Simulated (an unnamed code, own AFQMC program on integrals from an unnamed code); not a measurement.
**CHB (singlet): AFQMC on the coupled-cluster ladder at angle C2–B1–H3 = 72.1°, 6-31G**

Aim: compute CHB (singlet) with auxiliary-field quantum Monte Carlo on the same integrals as coupled cluster, and set the energies side by side.

Program: unnamed code, Gaussian basis, and an in-house AFQMC program on its integrals; all values are calculated. Level of theory: 6-31G, frozen cores. These are calculated values, not measurements.

Plan: Full CI; PBE (unrestricted); CCSD(T) on RHF; r2SCAN (unrestricted); Full CI; PBE0 (unrestricted); B3LYP (unrestricted); CCSDT(Q) on RHF; CCSDTQ on RHF; wB97M-V (unrestricted); B2PLYP (unrestricted); Phaseless AFQMC, CISD trial on RHF; Free-projection AFQMC, CID trial on RHF; UHF; CCSD(T) on UHF; Full CI; Full CI (triplet); CCSDT(Q) on UHF; CCSDTQ on UHF; Phaseless AFQMC, CISD trial on UHF.

12 further runs of the same task are left out: 12 that didn't finish.

## 1. The system

The geometry derives from a PBE0/def2-TZVP stationary point (not a proven minimum). One angle is set to the value named; bond lengths are kept.

3 atoms, charge 0, spin multiplicity 1.

Atoms are counted from 1 here; the program's logs count them from 0.

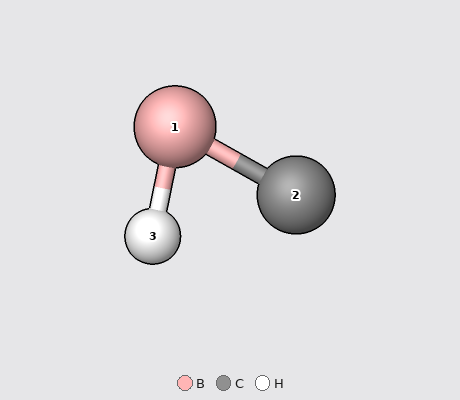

The geometry (boron pink, carbon grey, hydrogen white); atoms are numbered from 1 in the order of the file.

## 2. Full CI

File in.yaml:

```yaml
crystal:
  periodic: [false, false, false]
  atoms:
    - {symbol: B, position_ang: [-0.636907, 0.000000, 0.404987]}
    - {symbol: C, position_ang: [0.546870, 0.000000, -0.456656]}
    - {symbol: H, position_ang: [0.314812, 0.000000, 1.097721]}
basis:
  gaussian: {orbitals: 6-31G}
correlation: {method: fci, electrons: outside_noble_gas}
```

On the command line:

```bash
$ dft run in.yaml --threads 1 --pin off --events-out ev --progress --plain --max-ram 16896MiB --backend cuda --devices 0, --max-vram 18GiB
```

Output:

```text
Functional definition: HF
  name "HF"
  cite "Fock, Z. Phys. 61, 126 (1930) doi:10.1007/BF01340294"
  parent pbe
  exchange = exact_x
  correlation = 0
461 factors; integrals over basis functions are off by at most 1.0e-7 eV
mean field evaluation 1: about -1707.3212 eV, gradient 1.2e1 eV
mean field evaluation 2: about -1707.3254 eV, gradient 1.2e1 eV
mean field evaluation 4: about -1708.0142 eV, gradient 3.5e0 eV
mean field evaluation 8: about -1708.1801 eV, gradient 2.6e-1 eV
mean field evaluation 16: about -1708.1874 eV, gradient 1.5e0 eV
mean field evaluation 32: about -1708.1775 eV, gradient 5.1e-2 eV
mean field evaluation 64: about -1708.1976 eV, gradient 3.0e-2 eV
mean field -1708.19759837 eV, -62.7751038820 hartree, gradient 2.4e-6 eV, S^2 0.000000; 10 other end points of the search recorded, 0 dependent functions left out; unrestricted orbitals would lower it
mean field evaluation 96: about -1708.3900 eV, gradient 3.5e0 eV
determinant -1708.18311151 eV, -62.7745715001 hartree, with singles and doubles -1713.76921704 eV, -62.9798570918 hartree
determinant -1707.74822214 eV, -62.7585896105 hartree, with singles and doubles -1711.81989622 eV, -62.9082208729 hartree
unrestricted determinant -1710.00385551 eV, -62.8414826078 hartree, S^2 1.3009
2 core orbitals not correlated: weight in the atoms' cores, before any rotation towards them, 1.000 or more for the frozen orbitals, at most 0.000 for the correlated occupied ones
reference -1708.18311151 eV, -62.7745715001 hartree; 4, 4 occupied and 14, 14 virtual orbitals, 461 factors
state -1714.28507899 eV, -62.9988146686 hartree
Total energy: -1714.28507899 eV, -62.9988146686 hartree
```

It took 3.9 s on 1 × NVIDIA H100 80GB HBM3 with 1 thread of AMD EPYC 7R13 (Zen 3), shared host; peak host memory 0.78 GiB.

From the report: 4,682,448 determinants, symmetry A'.

## 3. PBE (unrestricted)

Edit in.yaml of step 2 so:

```diff
@@ -8,2 +8,4 @@
   gaussian: {orbitals: 6-31G}
-correlation: {method: fci, electrons: outside_noble_gas}
+magnetization: {spin_polarized: true, initial_magnetization: 0}
+hamiltonian: {xc: {name: PBE}}
+output: {orbitals: {seedname: orbitals}}
```

On the command line:

```bash
$ dft run in.yaml --threads 1 --pin off --events-out ev --progress --plain --max-ram 5632MiB --backend cpu
```

Output, shortened:

```text
Functional definition: PBE
  name "PBE"
  cite "Perdew, Burke & Ernzerhof, Phys. Rev. Lett. 77, 3865 (1996) doi:10.1103/PhysRevLett.77.3865"
  parent pbe
[...]
285 factors; integrals over basis functions are off by at most 3.1e-4 eV
[...]
mean field -1718.69980818 eV, -63.1610529739 hartree, gradient 1.0e-5 eV, S^2 0.832225; 17 other end points of the search recorded, 0 dependent functions left out
reference -1718.69982895 eV, -63.1610537372 hartree; 6, 6 occupied and 14, 14 virtual orbitals, 285 factors
Total energy: -1718.69982895 eV, -63.1610537372 hartree
```

Run time: 2 s. Hardware: 1 thread of AMD EPYC 7R13 (Zen 3), shared host; peak memory 0.73 GiB.

From the report: ⟨S²⟩ of the determinant 0.832 (pure singlet: 0.00). The determinant is far from a pure spin state, so its energy mixes those of several spin states (harmless only where they are near-degenerate, as at dissociation).

## 4. CCSD(T) on RHF

Edit in.yaml of step 3 so:

```diff
@@ -8,4 +8,3 @@
   gaussian: {orbitals: 6-31G}
-magnetization: {spin_polarized: true, initial_magnetization: 0}
-hamiltonian: {xc: {name: PBE}}
-output: {orbitals: {seedname: orbitals}}
+magnetization: {spin_polarized: false}
+correlation: {method: ccsd_t, electrons: outside_noble_gas, hamiltonian_folder: ham}
```

On the command line:

```bash
$ dft run in.yaml --threads 1 --pin off --events-out ev --progress --plain --max-ram 16896MiB --backend cuda --devices 0, --max-vram 18GiB
```

Output, shortened:

```text
Functional definition: HF
  name "HF"
  cite "Fock, Z. Phys. 61, 126 (1930) doi:10.1007/BF01340294"
  parent pbe
[...]
285 factors; integrals over basis functions are off by at most 3.1e-4 eV
[...]
mean field -1708.19751846 eV, -62.7751009454 hartree, gradient 2.4e-6 eV, S^2 0.000000; 11 other end points of the search recorded, 0 dependent functions left out; unrestricted orbitals would lower it
[...]
determinant -1708.19751846 eV, -62.7751009454 hartree, with singles and doubles -1713.66215107 eV, -62.9759224900 hartree
determinant -1708.18302410 eV, -62.7745682875 hartree, with singles and doubles -1713.76912709 eV, -62.9798537861 hartree
determinant -1707.74818839 eV, -62.7585883699 hartree, with singles and doubles -1711.81984361 eV, -62.9082189394 hartree
determinant -1708.19751846 eV, -62.7751009454 hartree, with singles and doubles -1713.77406728 eV, -62.9800353346 hartree
determinant -1708.18302410 eV, -62.7745682875 hartree, with singles and doubles -1713.76066722 eV, -62.9795428916 hartree
[...]
unrestricted determinant -1710.27147142 eV, -62.8513173109 hartree, S^2 1.1726
2 core orbitals not correlated: weight in the atoms' cores, before any rotation towards them, 1.000 or more for the frozen orbitals, at most 0.000 for the correlated occupied ones
reference -1708.18302410 eV, -62.7745682875 hartree; 4, 4 occupied and 14, 14 virtual orbitals, 285 factors
second order -4.82510131 eV of doubles, -0.00000000 eV of singles
cycle   1  -5.57764203 eV  change    1.1e-6 eV  update   4.0e-6
[...]
cycle   3  -5.57763543 eV  change    3.0e-7 eV  update   1.6e-6
perturbative correction -0.54548849 eV, -0.0200463321 hartree
Total energy: -1714.30614801 eV, -62.9995889411 hartree
```

It took 2.9 s on 1 × NVIDIA H100 80GB HBM3 with 1 thread of AMD EPYC 7R13 (Zen 3), shared host; peak host memory 0.79 GiB.

From the report: correlation -6.1231 eV; T1 0.095; largest double amplitude 0.24.

This run also writes the integrals to the folder ham.

## 5. r2SCAN (unrestricted)

Edit in.yaml of step 4 so:

```diff
@@ -8,3 +8,3 @@
   gaussian: {orbitals: 6-31G}
-magnetization: {spin_polarized: false}
-correlation: {method: ccsd_t, electrons: outside_noble_gas, hamiltonian_folder: ham}
+magnetization: {spin_polarized: true, initial_magnetization: 0}
+hamiltonian: {xc: {name: r2SCAN}}
```

On the command line:

```bash
$ dft run in.yaml --threads 1 --pin off --events-out ev --progress --plain --max-ram 5632MiB --backend cpu
```

Output, shortened:

```text
Functional definition: r2SCAN
  name "r2SCAN"
  cite "Furness, Kaplan, Ning, Perdew & Sun, J. Phys. Chem. Lett. 11, 8208 (2020) doi:10.1021/acs.jpclett.0c02405"
  cite "Furness, Kaplan, Ning, Perdew & Sun, J. Phys. Chem. Lett. 11, 9248 (2020) doi:10.1021/acs.jpclett.0c03077"
  parent r2scan
[...]
285 factors; integrals over basis functions are off by at most 3.1e-4 eV
[...]
mean field -1720.02828489 eV, -63.2098735927 hartree, gradient 2.7e-6 eV, S^2 0.971898; 16 other end points of the search recorded, 0 dependent functions left out
reference -1720.02829030 eV, -63.2098737916 hartree; 6, 6 occupied and 14, 14 virtual orbitals, 285 factors
Total energy: -1720.02829030 eV, -63.2098737916 hartree
```

It took 4.1 s on 1 thread of AMD EPYC 7R13 (Zen 3), shared host; peak memory 0.73 GiB.

From the report: ⟨S²⟩ of the determinant 0.972 (pure singlet: 0.00). The determinant is far from a pure spin state, so its energy mixes those of several spin states (harmless only where they are near-degenerate, as at dissociation).

## 6. Full CI

File in.yaml:

```yaml
hamiltonian:
  integrals:
    folder: ../ham
correlation: {method: fci}
```

On the command line:

```bash
$ dft run in.yaml --threads 1 --pin off --events-out ev --progress --plain --max-ram 16896MiB --backend cuda --devices 0, --max-vram 18GiB
```

Output:

```text
Functional definition: HF
  name "HF"
  cite "Fock, Z. Phys. 61, 126 (1930) doi:10.1007/BF01340294"
  parent pbe
  exchange = exact_x
  correlation = 0
reference -1708.18302410 eV, -62.7745682875 hartree; 4, 4 occupied and 14, 14 virtual orbitals, 285 factors
state -1714.28499049 eV, -62.9988114162 hartree
Total energy: -1714.28499049 eV, -62.9988114162 hartree
```

It took 3.5 s on 1 × NVIDIA H100 80GB HBM3 with 1 thread of AMD EPYC 7R13 (Zen 3), shared host; peak host memory 0.73 GiB.

From the report: 4,682,448 determinants.

## 7. PBE0 (unrestricted)

File in.yaml:

```yaml
crystal:
  periodic: [false, false, false]
  atoms:
    - {symbol: B, position_ang: [-0.636907, 0.000000, 0.404987]}
    - {symbol: C, position_ang: [0.546870, 0.000000, -0.456656]}
    - {symbol: H, position_ang: [0.314812, 0.000000, 1.097721]}
basis:
  gaussian: {orbitals: 6-31G}
magnetization: {spin_polarized: true, initial_magnetization: 0}
hamiltonian: {xc: {name: PBE0}}
output: {orbitals: {seedname: orbitals}}
```

On the command line:

```bash
$ dft run in.yaml --threads 1 --pin off --events-out ev --progress --plain --max-ram 5632MiB --backend cpu
```

Output, shortened:

```text
Functional definition: PBE0
  name "PBE0"
  cite "Adamo & Barone, J. Chem. Phys. 110, 6158 (1999) doi:10.1063/1.478522"
  cite "Perdew, Burke & Ernzerhof, Phys. Rev. Lett. 77, 3865 (1996) doi:10.1103/PhysRevLett.77.3865"
  parent pbe
[...]
285 factors; integrals over basis functions are off by at most 3.1e-4 eV
[...]
mean field -1718.65090349 eV, -63.1592557598 hartree, gradient 6.3e-6 eV, S^2 0.986062; 10 other end points of the search recorded, 0 dependent functions left out
reference -1718.65091964 eV, -63.1592563534 hartree; 6, 6 occupied and 14, 14 virtual orbitals, 285 factors
Total energy: -1718.65091964 eV, -63.1592563534 hartree
```

Wall time 1.2 s (1 thread of AMD EPYC 7R13 (Zen 3), shared host); peak memory 0.73 GiB.

From the report: ⟨S²⟩ of the determinant 0.986 (pure singlet: 0.00). The determinant is far from a pure spin state, so its energy mixes those of several spin states (harmless only where they are near-degenerate, as at dissociation).

## 8. B3LYP (unrestricted)

Edit in.yaml of step 7 so:

```diff
@@ -9,3 +9,2 @@
 magnetization: {spin_polarized: true, initial_magnetization: 0}
-hamiltonian: {xc: {name: PBE0}}
-output: {orbitals: {seedname: orbitals}}
+hamiltonian: {xc: {name: B3LYP}}
```

The command is unchanged.

Output, shortened:

```text
Functional definition: B3LYP
  name "B3LYP"
  cite "Stephens, Devlin, Chabalowski & Frisch, J. Phys. Chem. 98, 11623 (1994) doi:10.1021/j100096a001"
  cite "Becke, Phys. Rev. A 38, 3098 (1988) doi:10.1103/PhysRevA.38.3098"
  cite "Lee, Yang & Parr, Phys. Rev. B 37, 785 (1988) doi:10.1103/PhysRevB.37.785"
  cite "Vosko, Wilk & Nusair, Can. J. Phys. 58, 1200 (1980) doi:10.1139/p80-159"
[...]
285 factors; integrals over basis functions are off by at most 3.1e-4 eV
[...]
mean field -1721.22084426 eV, -63.2536993413 hartree, gradient 6.6e-6 eV, S^2 0.960963; 12 other end points of the search recorded, 0 dependent functions left out
reference -1721.22101069 eV, -63.2537054574 hartree; 6, 6 occupied and 14, 14 virtual orbitals, 285 factors
Total energy: -1721.22101069 eV, -63.2537054574 hartree
```

It took 1.5 s on 1 thread of AMD EPYC 7R13 (Zen 3), shared host; peak memory 0.73 GiB.

From the report: ⟨S²⟩ of the determinant 0.961 (pure singlet: 0.00). The determinant is far from a pure spin state, so its energy mixes those of several spin states (harmless only where they are near-degenerate, as at dissociation).

## 9. CCSDT(Q) on RHF

Edit in.yaml of step 8 so:

```diff
@@ -8,3 +8,3 @@
   gaussian: {orbitals: 6-31G}
-magnetization: {spin_polarized: true, initial_magnetization: 0}
-hamiltonian: {xc: {name: B3LYP}}
+magnetization: {spin_polarized: false}
+correlation: {method: ccsdt_q, electrons: outside_noble_gas}
```

On the command line:

```bash
$ dft run in.yaml --threads 1 --pin off --events-out ev --progress --plain --max-ram 16896MiB --backend cuda --devices 0, --max-vram 18GiB
```

Output, shortened:

```text
Functional definition: HF
  name "HF"
  cite "Fock, Z. Phys. 61, 126 (1930) doi:10.1007/BF01340294"
  parent pbe
[...]
461 factors; integrals over basis functions are off by at most 1.0e-7 eV
[...]
mean field -1708.19759837 eV, -62.7751038820 hartree, gradient 2.4e-6 eV, S^2 0.000000; 11 other end points of the search recorded, 0 dependent functions left out; unrestricted orbitals would lower it
determinant -1708.19759837 eV, -62.7751038820 hartree, with singles and doubles -1713.66227427 eV, -62.9759270175 hartree
determinant -1708.18311151 eV, -62.7745715001 hartree, with singles and doubles -1713.76921761 eV, -62.9798571126 hartree
determinant -1707.74822214 eV, -62.7585896105 hartree, with singles and doubles -1711.81989622 eV, -62.9082208729 hartree
determinant -1708.19759837 eV, -62.7751038820 hartree, with singles and doubles -1713.77415505 eV, -62.9800385603 hartree
determinant -1708.18311151 eV, -62.7745715001 hartree, with singles and doubles -1713.76075731 eV, -62.9795462023 hartree
[...]
unrestricted determinant -1710.27154728 eV, -62.8513200988 hartree, S^2 1.1726
2 core orbitals not correlated: weight in the atoms' cores, before any rotation towards them, 1.000 or more for the frozen orbitals, at most 0.000 for the correlated occupied ones
reference -1708.18311151 eV, -62.7745715001 hartree; 4, 4 occupied and 14, 14 virtual orbitals, 461 factors
second order -4.82513518 eV of doubles, -0.00000000 eV of singles
cycle   1  -4.64966442 eV  change    1.8e-1 eV  update   2.0e-1
[...]
cycle  21  -6.05728488 eV  change   -2.7e-8 eV  update   5.3e-7
perturbative correction -0.06369920 eV, -0.0023409024 hartree
Total energy: -1714.30409560 eV, -62.9995135162 hartree
```

Wall time 2.9 s (1 × NVIDIA H100 80GB HBM3 with 1 thread of AMD EPYC 7R13 (Zen 3), shared host); peak host memory 0.79 GiB.

From the report: correlation -6.1210 eV; T1 0.099; largest double amplitude 0.30.

## 10. CCSDTQ on RHF

Edit in.yaml of step 9 so:

```diff
@@ -9,2 +9,2 @@
 magnetization: {spin_polarized: false}
-correlation: {method: ccsdt_q, electrons: outside_noble_gas}
+correlation: {method: ccsdtq, electrons: outside_noble_gas}
```

The command is unchanged.

Output, shortened:

```text
Functional definition: HF
  name "HF"
  cite "Fock, Z. Phys. 61, 126 (1930) doi:10.1007/BF01340294"
  parent pbe
[...]
461 factors; integrals over basis functions are off by at most 1.0e-7 eV
[...]
mean field -1708.19759837 eV, -62.7751038820 hartree, gradient 2.4e-6 eV, S^2 0.000000; 11 other end points of the search recorded, 0 dependent functions left out; unrestricted orbitals would lower it
determinant -1708.19759837 eV, -62.7751038820 hartree, with singles and doubles -1713.66227427 eV, -62.9759270175 hartree
determinant -1708.18311151 eV, -62.7745715001 hartree, with singles and doubles -1713.76921761 eV, -62.9798571126 hartree
determinant -1707.74822214 eV, -62.7585896105 hartree, with singles and doubles -1711.81989622 eV, -62.9082208729 hartree
determinant -1708.19759837 eV, -62.7751038820 hartree, with singles and doubles -1713.77415505 eV, -62.9800385603 hartree
determinant -1708.18311151 eV, -62.7745715001 hartree, with singles and doubles -1713.76075731 eV, -62.9795462023 hartree
[...]
unrestricted determinant -1710.27154728 eV, -62.8513200988 hartree, S^2 1.1726
2 core orbitals not correlated: weight in the atoms' cores, before any rotation towards them, 1.000 or more for the frozen orbitals, at most 0.000 for the correlated occupied ones
reference -1708.18311151 eV, -62.7745715001 hartree; 4, 4 occupied and 14, 14 virtual orbitals, 461 factors
second order -4.82513518 eV of doubles, -0.00000000 eV of singles
cycle   1  -4.64966442 eV  change    1.8e-1 eV  update   2.0e-1
[...]
cycle  23  -6.09361916 eV  change   -5.6e-7 eV  update   3.8e-7
Total energy: -1714.27673068 eV, -62.9985078739 hartree
```

Run time: 3.9 s. Hardware: 1 × NVIDIA H100 80GB HBM3 with 1 thread of AMD EPYC 7R13 (Zen 3), shared host; peak host memory 0.81 GiB.

From the report: correlation -6.0936 eV; T1 0.098; largest double amplitude 0.31.

## 11. wB97M-V (unrestricted)

Edit in.yaml of step 10 so:

```diff
@@ -8,3 +8,4 @@
   gaussian: {orbitals: 6-31G}
-magnetization: {spin_polarized: false}
-correlation: {method: ccsdtq, electrons: outside_noble_gas}
+magnetization: {spin_polarized: true, initial_magnetization: 0}
+hamiltonian: {xc: {name: wB97M-V}}
+output: {orbitals: {seedname: orbitals}}
```

On the command line:

```bash
$ dft run in.yaml --threads 1 --pin off --events-out ev --progress --plain --max-ram 5632MiB --backend cpu
```

Output, shortened:

```text
Functional definition: wB97M-V
  name "wB97M-V"
  cite "Mardirossian & Head-Gordon, J. Chem. Phys. 144, 214110 (2016) doi:10.1063/1.4952647"
  cite "Becke, J. Chem. Phys. 107, 8554 (1997) doi:10.1063/1.475007"
  cite "Vydrov & Van Voorhis, J. Chem. Phys. 133, 244103 (2010) doi:10.1063/1.3521275"
  # Of w^i u^j: cxij and so on, Table III.
[...]
  gx(w, u) = 1 - cx + cx01*u + cx10*w
  gss(w, u) = css00 + css04*u^4 + css10*w + css20*w^2 + css43*w^4*u^3
  gos(w, u) = cos00 + cos10*w + (cos20 + cos21*u)*w^2 + (cos60 + cos61*u)*w^6
[...]
      + integral(e_c_pw_mod_opposite_spin*gos(b97_w_opposite, b97_u_opposite)) + vv10(b, c)
285 factors; integrals over basis functions are off by at most 3.1e-4 eV
91 factors; integrals over basis functions are off by at most 3.9e-6 eV
[...]
mean field -1719.97610109 eV, -63.2079558735 hartree, gradient 6.9e-6 eV, S^2 0.983415; 10 other end points of the search recorded, 0 dependent functions left out
reference -1719.97612244 eV, -63.2079566579 hartree; 6, 6 occupied and 14, 14 virtual orbitals, 285 factors
Total energy: -1719.97612244 eV, -63.2079566579 hartree
```

Run time: 4.6 s. Hardware: 1 thread of AMD EPYC 7R13 (Zen 3), shared host; peak memory 0.73 GiB.

From the report: ⟨S²⟩ of the determinant 0.983 (pure singlet: 0.00). The determinant is far from a pure spin state, so its energy mixes those of several spin states (harmless only where they are near-degenerate, as at dissociation).

## 12. B2PLYP (unrestricted)

Edit in.yaml of step 11 so:

```diff
@@ -9,3 +9,3 @@
 magnetization: {spin_polarized: true, initial_magnetization: 0}
-hamiltonian: {xc: {name: wB97M-V}}
-output: {orbitals: {seedname: orbitals}}
+hamiltonian: {xc: {name: B2PLYP}}
+correlation: {electrons: outside_noble_gas}
```

Same command.

Output, shortened:

```text
Functional definition: B2PLYP
  name "B2PLYP"
  cite "Grimme, J. Chem. Phys. 124, 034108 (2006) doi:10.1063/1.2148954"
  cite "Becke, Phys. Rev. A 38, 3098 (1988) doi:10.1103/PhysRevA.38.3098"
  cite "Lee, Yang & Parr, Phys. Rev. B 37, 785 (1988) doi:10.1103/PhysRevB.37.785"
[...]
285 factors; integrals over basis functions are off by at most 3.1e-4 eV
[...]
mean field -1717.38281604 eV, -63.1126544055 hartree, gradient 1.9e-6 eV, S^2 1.076041; 7 other end points of the search recorded, 0 dependent functions left out
2 core orbitals not correlated: weight in the atoms' cores, before any rotation towards them, 1.000 or more for the frozen orbitals, at most 0.000 for the correlated occupied ones
reference -1717.38292461 eV, -63.1126583954 hartree; 4, 4 occupied and 14, 14 virtual orbitals, 285 factors
second order -3.71536824 eV of doubles, -0.00000000 eV of singles
Total energy: -1718.38607403 eV, -63.1495234568 hartree
```

It took 1.5 s on 1 thread of AMD EPYC 7R13 (Zen 3), shared host; peak memory 0.93 GiB.

From the report: ⟨S²⟩ of the determinant 1.076 (pure singlet: 0.00). The determinant is far from a pure spin state, so its energy mixes those of several spin states (harmless only where they are near-degenerate, as at dissociation).

[end of part 1 of 2]
